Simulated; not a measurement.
## Band gap of MoS2 (layers cut from the bulk crystal) from density functionals to GW

Aim: the gap of MoS2 (layers cut from the bulk crystal) at several levels of theory on one structure, with the time that each takes.

Calculated with an electronic-structure code; density functionals, hybrids and G0W0, plane waves, PAW.

## Step 1: Starting point

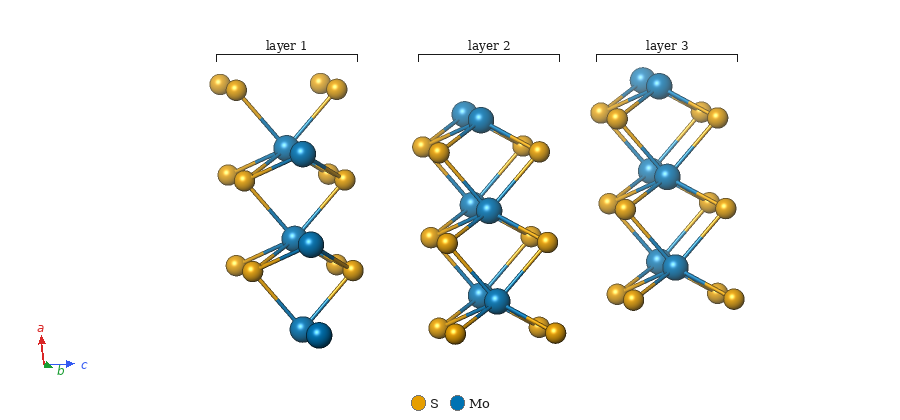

Start, viewed from the side, with the c axis across the page; sulfur orange, molybdenum blue. 3×2×1 cells are drawn. Bonds to atoms that aren't drawn are left out.

The cell holds 9 atoms: 6 S and 3 Mo. Cell: a = 3.116 Å, b = 3.116 Å, c = 52.600 Å, α = 90.0°, β = 90.0°, γ = 120.0°. It derives from MoS2. Regions: layer 1, 3 atoms (2 S and 1 Mo); layer 2, 3 atoms (2 S and 1 Mo); layer 3, 3 atoms (2 S and 1 Mo). Vacuum lies along c.

The structure was relaxed with PBEsol-D3(BJ). At the settings of the band run the largest force is still 0.10 eV/Å. The runs that relaxed it are not among those shown. The default PAW set here is soft_2. Its files were made with PBE. The Coulomb interaction is cut off across the vacuum.

## Step 2: PBEsol on the 9×9×1 mesh

Levels along a band path and on the mesh show where this functional puts the band edges.

This step: DFT, PBEsol, plane waves, PAW.

File input.yaml:

```yaml
crystal:
  lattice:
    - [3.1158716118, 0.0, 0.0]
    - [-1.5579358059, 2.6984239707, 0.0]
    - [0.0, 0.0, 52.6]
  atoms:
    - { symbol: S, position: [0.75, 0.25, 0.3600360148] }
    - { symbol: Mo, position: [0.0833333333, 0.9166666667, 0.3897436905] }
    - { symbol: S, position: [0.75, 0.25, 0.4194346753] }
    - { symbol: S, position: [0.0833333333, 0.9166666667, 0.4703538471] }
    - { symbol: Mo, position: [0.4166666667, 0.5833333333, 0.4999636025] }
    - { symbol: S, position: [0.0833333333, 0.9166666667, 0.529649471] }
    - { symbol: S, position: [0.4166666667, 0.5833333333, 0.5805773126] }
    - { symbol: Mo, position: [0.75, 0.25, 0.6102250258] }
    - { symbol: S, position: [0.4166666667, 0.5833333333, 0.6399639852] }
  periodic: [true, true, false]
kpoints:
  mp_grid: { grid: [9, 9, 1] }
  band_path:
    path:
      - [0, 0, 0]
      - [0.5, 0, 0]
      - [0.3333333333333, 0.3333333333333, 0]
      - [0, 0, 0]
    npoints: 10
hamiltonian:
  xc: pbesol
scf:
  occupations: { method: fermi_dirac, width: 0.02 }
  n_extra_bands: 7
output:
  eigenvalues: true
  forces: true
  stress: true
  write_density: true
  write_potential: true
  elf: true
  volumetric_format: npy
```

Launch:

```
> dft run input.yaml --threads 3 --pin off --max-ram 92160MiB --backend cuda --events-out ev --progress --plain --runs-dir out --devices 1 --max-vram 13GiB
```

Numbers of over 12 decimals in the logs are rounded to 6 here.

Output:

```text
scf.n_extra_bands = 7 over 39 filled bands (N_el = 78.0): the run solves 46 bands
GPUs: using 1 of 1 available (devices: 1).
Engine: dft, x86_64-unknown-linux-gnu
Pseudopotentials: kind: paw
Pseudopotential: S, paw, valence charge 6, recommended cutoff 420 eV (normal), S.paw
Pseudopotential: Mo, paw, valence charge 14, recommended cutoff 420 eV (normal), Mo.paw
Functional definition: PBEsol
  exchange = pbesol_x
  correlation = pbesol_c
device memory: the entry about to start is reckoned to put 6.0 GiB on a device that reports 41.4 GiB free (of which the cap on the GPU budget leaves the run 13.0 GiB)
GPU FFT provider: cuFFT
GPU libraries: cuBLAS 13.8.2, cuFFT 12.4.0, cuSOLVER 12.3.4
Crystal: 9 atoms, lattice volume = 442.258 Å³
Basis set: ecut = 420 eV, 8587 PW (Γ), exchange–correlation on 48×48×720 points (8 copies of the dense FFT grid, shifted against one another)
Bands: 46, of which v1, the nominal top of the filled ones, is band 39 counted from 1 (38 counted from 0)
Symmetry: 6 space group operations
Space group: P3m1 (ITA 156), of the structure as read, at distance tolerance 7.6e-5 Å
k-points: 12 of 81 (time reversal used)
Non-local potential: S, projectors of the file, l = 0: 2, l = 1: 2, l = 2: 2
Non-local potential: Mo, projectors of the file, l = 0: 3, l = 1: 2, l = 2: 2, l = 3: 1
PAW form: soft (Blöchl's): semilocal exchange-correlation on the pseudo side does not see the compensation charge
PAW frozen core: S, regenerated for the run's functional, and the local potential with it (the file was generated under x = pbe(κ = 0.804, μ = 0.219515), c = pbe(β = 0.066725))
PAW frozen core: Mo, regenerated for the run's functional, and the local potential with it (the file was generated under x = pbe(κ = 0.804, μ = 0.219515), c = pbe(β = 0.066725))
PAW one-centre angular grid: S, 110 points (default); XC on 64 Gauss nodes
PAW one-centre angular grid: Mo, 590 points (default); XC on 64 Gauss nodes
Initial density: superposition of atomic densities (neutral atoms: chi_scale 0, normalization atom), corrected by the library's trained network
Initial wavefunctions: pseudopotential atomic-orbital guess
GPU buffer pool allocated for 207360 grid points (all kernels)
GPU transforms: local potential and band sums: pruned to the plane-wave sphere, on 24×24×360
Functional: x = pbesol(κ = 0.804, μ = 0.123457), c = pbesol(β = 0.046)
SCF iter   1: F=—  HF=-20010.371773 eV  |F-HF|=—  |Δ(HF+E_count)|=         —  Δρ=4.21e-3  dr2=1.96e-1  ethr=1.77e-3  ⟨swp⟩=11.8  Hψ=3556  notcnv=0
preconditioner: auto → Resta (q_TF=auto, 2.043 Å⁻¹)  ε∞=3.8  [insulator: Δε(μ)=0.766 eV  Ē_g=7.757 eV  σ=0.020 eV  W_gap=1.00  n_scr=34 (ndim 8)  ℏωp=13.0 eV  f_vac=0.653  D(μ)=0.00/eV (n_scr^D=0)  ε∞_Penn≈3.8  vacuum switching on, ρ_ref=4.4e-3 e/Å³]
SCF iter   2: F=—  HF=-20010.379429 eV  |F-HF|=—  |Δ(HF+E_count)|=   7.66e-3  Δρ=2.79e-3  dr2=1.28e-1  ethr=2.51e-4  ⟨swp⟩=4.9  Hψ=1481  notcnv=0  defer=16
SCF iter   3: F=—  HF=-20010.369986 eV  |F-HF|=—  |Δ(HF+E_count)|=   9.44e-3  Δρ=1.63e-3  dr2=5.96e-3  ethr=1.64e-4  ⟨swp⟩=4.8  Hψ=1097  notcnv=0  defer=14
SCF iter   4: F=—  HF=-20010.373648 eV  |F-HF|=—  |Δ(HF+E_count)|=   3.66e-3  Δρ=5.09e-4  dr2=2.49e-3  ethr=7.64e-6  ⟨swp⟩=3.9  Hψ=1699  notcnv=0  defer=13
SCF iter   5: F=—  HF=-20010.373465 eV  |F-HF|=—  |Δ(HF+E_count)|=   1.83e-4  Δρ=1.91e-4  dr2=3.54e-4  ethr=3.19e-6  ⟨swp⟩=2.3  Hψ=789  notcnv=0  defer=13
SCF iter   6: F=—  HF=-20010.373495 eV  |F-HF|=—  |Δ(HF+E_count)|=   2.99e-5  Δρ=8.34e-5  dr2=1.63e-4  ethr=4.54e-7  ⟨swp⟩=3.0  Hψ=1211  notcnv=0  defer=13
SCF iter   7: F=—  HF=-20010.373435 eV  |F-HF|=—  |Δ(HF+E_count)|=   5.97e-5  Δρ=4.68e-5  dr2=5.04e-5  ethr=2.09e-7  ⟨swp⟩=2.6  Hψ=829  notcnv=0  defer=13
SCF iter   8: F=—  HF=-20010.373592 eV  |F-HF|=—  |Δ(HF+E_count)|=   1.57e-4  Δρ=2.50e-5  dr2=8.65e-6  ethr=6.46e-8  ⟨swp⟩=2.8  Hψ=917  notcnv=0  defer=13
SCF iter   9: F=—  HF=-20010.373593 eV  |F-HF|=—  |Δ(HF+E_count)|=   6.09e-7  Δρ=8.58e-6  dr2=1.66e-6  ethr=1.11e-8  ⟨swp⟩=3.0  Hψ=1116  notcnv=0  defer=13
SCF iter  10: F=—  HF=-20010.373592 eV  |F-HF|=—  |Δ(HF+E_count)|=   1.07e-7  Δρ=4.44e-6  dr2=4.45e-7  ethr=2.13e-9  ⟨swp⟩=2.8  Hψ=978  notcnv=0  defer=13
SCF iter  11: F=-20010.373592 eV  HF=-20010.373592 eV  |F-HF|=4.09e-9  |Δ(HF+E_count)|=   9.55e-9  Δρ=1.46e-6  dr2=2.65e-8  ethr=1.28e-10  ⟨swp⟩=24.7  Hψ=7659  notcnv=0
SCF 1 converged in 11 iterations: F = -20010.373592 eV  dr2 = 2.65e-8
[...]
device memory: the entry about to start is reckoned to put 4.2 GiB on a device that reports 41.1 GiB free (of which the cap on the GPU budget leaves the run 13.0 GiB)
NSCF: frozen V_eff on 31 k-points
SCF converged after 11 iterations
Free energy (F): -20010.373592 eV
Harris-Foulkes:  -20010.373592 eV  (|F-HF|=4.09e-9)
Internal energy: -20010.373592 eV  (E = F + TS)
E sigma→0 (E₀):  -20010.373592 eV
Fermi energy:    -4.686088 eV
--- Per-component energies (eV) ---
  E_band       = -1732.854532
  E_kinetic    = 1975.535406
  E_local      = -497652.945779  (includes V_loc(G=0)·N_el)
  E_nonlocal   = 604.822011
  E_hartree    = 247510.879576
  E_xc         = -1129.794278
  E_vxc        = -1217.382347  (∫ρ·V_xc dr)
  E_paw        = -12936.068065  (= ΣΔE_a)
  E_vpaw       = -464.619894  (= ΣTr[D̂ρ^β])
  E_aug_tail   = 0.000097  (compensation charges beyond the density's cutoff)
  E_ewald      = 241616.197845
  E_core_change = 0.999594  (= ΣΔE_core)
  E_smearing   = -0.000000  (= −TS)
  E_closure    = 0.000000  (closes the sum)
  Σ components = -20010.373592   (vs F -20010.373592, Δ=0.00e0)
--- Forces (eV/Å), atoms counted from 1 ---
  atom   1  S      0.00000000     0.00000000    -0.07850344
  atom   2  Mo     0.00000000     0.00000000    -0.10201361
  atom   3  S      0.00000000     0.00000000    -0.03928581
  atom   4  S      0.00000000     0.00000000     0.01181688
  atom   5  Mo     0.00000000     0.00000000    -0.00065506
  atom   6  S      0.00000000     0.00000000    -0.01107967
  atom   7  S      0.00000000     0.00000000     0.04030050
  atom   8  Mo     0.00000000     0.00000000     0.10129685
  atom   9  S      0.00000000     0.00000000     0.07814540
  max |Σ_I F_I| component: 2.20e-5 eV/Å
--- 2D stress c σ (N/m, compression-positive) ---
        6.166253       0.000000       0.000000
        0.000000       6.166253       0.000000
        0.000000       0.000000       0.000000
  P = ½ c Tr σ = 6.1663 N/m
--- Band table (eV; the first three rows and the last of 12) ---
  k-point 0: bands = [... 35 lower, -6.9163, -6.4020, -5.4351, -5.0713, -3.1770, -3.1770, -3.0622, -3.0622, ... 3 higher]
  k-point 1: bands = [... 35 lower, -6.6542, -6.3933, -5.6965, -5.4970, -3.3453, -3.3118, -3.2149, -3.1881, ... 3 higher]
  k-point 2: bands = [... 35 lower, -6.8647, -6.7182, -6.5326, -6.3897, -3.9793, -3.6762, -3.5874, -3.4013, ... 3 higher]
  k-point 11: bands = [... 35 lower, -7.9722, -6.0684, -5.9527, -5.8178, -4.1661, -4.0770, -3.9455, -3.1248, ... 3 higher]
```

Run time: 12 s. Hardware: 1 × NVIDIA H100 80GB HBM3 (shared by 6 runs) with 3 threads of AMD EPYC 7R13 (Zen 3), shared host; peak memory 1.1 GiB; 16 s of CPU time.

Reading the cycles: dr2 is the Hartree energy of the density residual (eV), the measure of convergence; HF is the Harris–Foulkes estimate of the energy, which meets the free energy F at convergence.

This step gave:

```yaml
filled_bands: 39
gap: 0.7479 eV
valence_top_at: Γ
conduction_bottom_at: k = (0.167, 0.167, 0.000)
least_direct_gap: 1.652 eV
cell_height: 52.60 Å
thickness_between_outer_atoms: 14.72 Å
ionisation_potential_top_face: 5.189 eV
electron_affinity_top_face: 4.441 eV
```

Over mesh and path the gap is 0.748 eV, from k = Γ to k = (0.167, 0.167, 0.000). The least direct gap found is 1.652 eV, at k = (0.333, 0.333, 0.000). On the 9×9×1 mesh alone the same run gives 0.821 eV, so that mesh misses an edge of PBEsol: 0.821 − 0.748 = +0.073 eV.

## Step 3: PBEsol+SOC on the 9×9×1 mesh

This run has two-component orbitals with spin-orbit coupling.

This step: DFT, PBEsol with spin-orbit coupling, plane waves, PAW.

input.yaml, as its differences from that of step 2:

```diff
@@ -20,7 +20,7 @@
     path:
-      - [0, 0, 0]
-      - [0.5, 0, 0]
-      - [0.3333333333333, 0.3333333333333, 0]
-      - [0, 0, 0]
-    npoints: 10
+      - [0.0, 0.0, 0.0]
+      - [0.5, 0.0, 0.0]
+      - [0.3333333333, 0.3333333333, 0.0]
+      - [0.1666666667, 0.1666666667, 0.0]
+    npoints: 1
 hamiltonian:
@@ -29,3 +29,6 @@
   occupations: { method: fermi_dirac, width: 0.02 }
-  n_extra_bands: 7
+  n_extra_bands: 14
+magnetization:
+  noncollinear: true
+  spin_orbit: true
 output:
```

Output:

```text
[...]
GPUs: using 1 of 1 available (devices: 1).
[...]
non-collinear run that drives no moment, with spin-orbit: no starting moment large enough to seed its density (crystal.atoms[].spin), no starting occupations that ask for one, no magnetisation constraint and no magnetic field, so the semilocal B_xc is pinned to zero
[...]
GPU FFT provider: cuFFT
GPU libraries: cuBLAS 13.8.2, cuFFT 12.4.0, cuSOLVER 12.3.4
Crystal: 9 atoms, lattice volume = 442.258 Å³
Basis set: ecut = 420 eV, 8587 PW (Γ), exchange–correlation on 48×48×720 points (8 copies of the dense FFT grid, shifted against one another)
Bands: 92, of which v1, the nominal top of the filled ones, is band 78 counted from 1 (77 counted from 0)
Symmetry: 6 space group operations + 6 with time reversal
[...]
k-points: 12 of 81 (time reversal used)
[...]
atom   5  Mo    -0.00000000     0.00000000    -0.00069348
  atom   6  S      0.00000000     0.00000000    -0.01006199
  atom   7  S      0.00000000     0.00000000     0.03933052
  atom   8  Mo     0.00000000     0.00000000     0.10126608
  atom   9  S      0.00000000     0.00000000     0.07907623
  max |Σ_I F_I| component: 7.44e-6 eV/Å
--- 2D stress c σ (N/m, compression-positive) ---
        6.170334       0.000000       0.000000
        0.000000       6.170334       0.000000
        0.000000       0.000000       0.000000
  P = ½ c Tr σ = 6.1703 N/m
--- Band table (eV; the first three rows and the last of 12) ---
  k-point 0: bands = [... 74 lower, -5.4325, -5.4325, -5.0675, -5.0675, -3.2159, -3.2159, -3.1415, -3.1415, ... 10 higher]
  k-point 1: bands = [... 74 lower, -5.6963, -5.6929, -5.4957, -5.4923, -3.3663, -3.3513, -3.3031, -3.2981, ... 10 higher]
  k-point 2: bands = [... 74 lower, -6.5333, -6.5263, -6.3935, -6.3801, -3.9846, -3.9742, -3.6798, -3.6792, ... 10 higher]
  k-point 11: bands = [... 74 lower, -5.9952, -5.8875, -5.8798, -5.7444, -4.1691, -4.1673, -4.0795, -4.0782, ... 10 higher]
[key lines of the parts left out:]
SCF converged after 14 iterations
Magnetization: |M| = 0.0000 μB,  M = (+0.0000, +0.0000, +0.0000) μB
Free energy (F): -20013.838934 eV
Fermi energy:    -4.688096 eV
```

Elapsed: 19 s, on 1 × NVIDIA H100 80GB HBM3 (shared by 6 runs) with 3 threads; peak memory 1.5 GiB.

Numbers from this step:

```yaml
gap: 0.7249 eV
valence_top_at: Γ
conduction_bottom_at: k = (0.167, 0.167, 0.000)
least_direct_gap: 1.575 eV
cell_height: 52.60 Å
thickness_between_outer_atoms: 14.72 Å
ionisation_potential_top_face: 5.185 eV
electron_affinity_top_face: 4.460 eV
```

Over mesh and listed points the gap is 0.725 eV, from k = Γ to k = (0.167, 0.167, 0.000). The least direct gap found is 1.575 eV, at k = (0.333, 0.333, 0.000). On the 9×9×1 mesh alone the same run gives 0.799 eV, so that mesh misses an edge of PBEsol+SOC: 0.799 − 0.725 = +0.074 eV. PBEsol+SOC against PBEsol: 0.725 − 0.748 = −0.023 eV, with the same mesh, set of files (read in its fully relativistic form for the spin-orbit run) and cutoff, and both edges at the same k points. The spin-orbit run sees mesh and listed points alone, so its gap is an upper bound: the coupling can move an edge off these points, the more so as this crystal has no centre of inversion, and the change over the zone, its sign included where it is small, is not known.

## Step 4: HSE06 on the 9×9×1 mesh

HSE06 mixes in a quarter of exact exchange at short range.

This step: DFT, HSE06, plane waves, PAW.

input.yaml, as its differences from that of step 3:

```diff
@@ -26,13 +26,8 @@
 hamiltonian:
-  xc: pbesol
+  xc: hse06
 scf:
-  occupations: { method: fermi_dirac, width: 0.02 }
-  n_extra_bands: 14
-magnetization:
-  noncollinear: true
-  spin_orbit: true
+  occupations: { method: fixed }
+  n_extra_bands: 7
 output:
   eigenvalues: true
-  forces: true
-  stress: true
   write_density: true
```

Output:

```text
[...]
GPUs: using 1 of 1 available (devices: 1).
[...]
davidson cushion auto → on  (no smearing: the cushion is to keep the highest requested band from converging to the state above it; pin scf.eigensolver.cushion to override)
[...]
GPU FFT provider: cuFFT
GPU libraries: cuBLAS 13.8.2, cuFFT 12.4.0, cuSOLVER 12.3.4
Crystal: 9 atoms, lattice volume = 442.258 Å³
Basis set: ecut = 420 eV, 8587 PW (Γ)
[...]
k-point 0: bands = [... 35 lower, -7.5294, -6.8770, -5.8728, -5.4494, -2.8432, -2.8432, -2.7200, -2.7200, ... 3 higher]
  k-point 1: bands = [... 35 lower, -7.2365, -6.8917, -6.1602, -5.9132, -3.0418, -2.9709, -2.9032, -2.8900, ... 3 higher]
  k-point 2: bands = [... 35 lower, -7.4784, -7.2597, -7.0444, -6.9016, -3.7333, -3.4143, -3.3414, -3.1427, ... 3 higher]
  k-point 11: bands = [... 35 lower, -8.7738, -6.4492, -6.3312, -6.1977, -4.0521, -3.9676, -3.8341, -2.7108, ... 3 higher]
  the weakly bound empty levels are not read free of the cell's end (exact_exchange)
[key lines of the parts left out:]
Free energy (F): -20297.188330 eV
Fermi energy:    -5.449386 eV
```

Run time: 1.7 min. Hardware: 1 × NVIDIA H100 80GB HBM3 (shared by 6 runs) with 3 threads; peak memory 2.8 GiB.

Numbers from this step:

```
gap                             : 1.337 eV
valence top at                  : Γ
conduction bottom at            : k = (0.167, 0.167, 0.000)
least direct gap                : 2.146 eV
ionisation potential (top face) : 5.566 eV
electron affinity (top face)    : 4.229 eV
exact-exchange fraction         : 0.25
```

Over mesh and listed points the gap is 1.337 eV, from k = Γ to k = (0.167, 0.167, 0.000). The least direct gap found is 2.146 eV, at k = (0.333, 0.333, 0.000). On the 9×9×1 mesh alone the same run gives 1.397 eV, so that mesh misses an edge of HSE06: 1.397 − 1.337 = +0.060 eV. HSE06 against PBEsol: 1.337 − 0.748 = +0.589 eV, with the same mesh, files and cutoff, and both edges at the same k points. The program's warnings for this run: metallic iterate; xc potential rough in thin density.

(Continued in part 2 of 2.)

[Paths, hosts, dates, memory and timing lines, banners, echoed tables and standing remarks are left out of the program output.]

[Logs are printed without paths, hosts, clocks, repeated set-up lines and the standing remarks that a program may print on its own settings, such as how far it seeks lower states.]

[Runs of the session that timed out or met a known fault of the program may be left out.]

[Cells called generated may have been cut or substituted from an entry of the Crystallography Open Database or the Materials Project.]

[Hosts, paths, dates, database ids (printed as entryN), source tags and the programs' standing remarks are cut or masked in the printed files.]
